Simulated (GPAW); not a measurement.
# Bands of Li₂O along high-symmetry lines

Li₂O in the cubic space group Fm3̄m, with a = 4.610 Å. These bands were computed with PBE in GPAW (a plane-wave cutoff of 600 eV). Dots are the computed points. Zero is the top of the valence band.

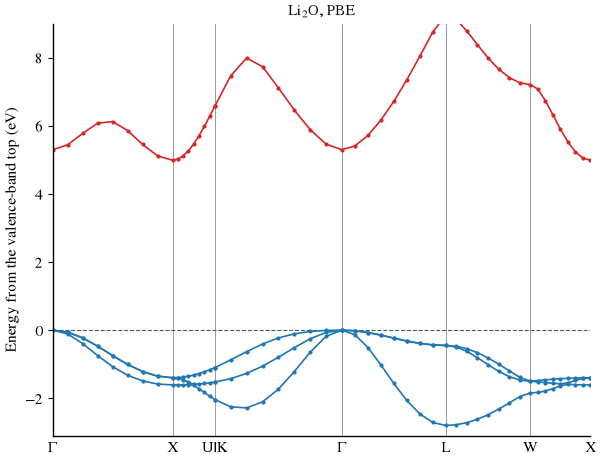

## Exercises

1. Where on the path is the highest filled state?
2. Where does the lowest empty state lie?
3. Is the gap on this path direct, and how large is it?

## Answers

1. At Γ.
2. At X.
3. Indirect, 4.99 eV; the smallest vertical gap is 5.30 eV.

PBE as a rule gives too small a gap, so the measured one is probably larger.

Wall times in the study that this comes from, which may hold more runs than are used here (GPAW, PBE, Li2O, 3 atoms, cutoff 600 eV), all on 4 MPI ranks of Arm Neoverse V2, shared host:

| run | k-mesh | wall time |
| --- | --- | --- |
| SCF | 8×8×8 | 3.8 s |
| bands | – | 3.5 s |

Each time is that of one step. Some steps read the files of earlier runs, which need not all be listed here.
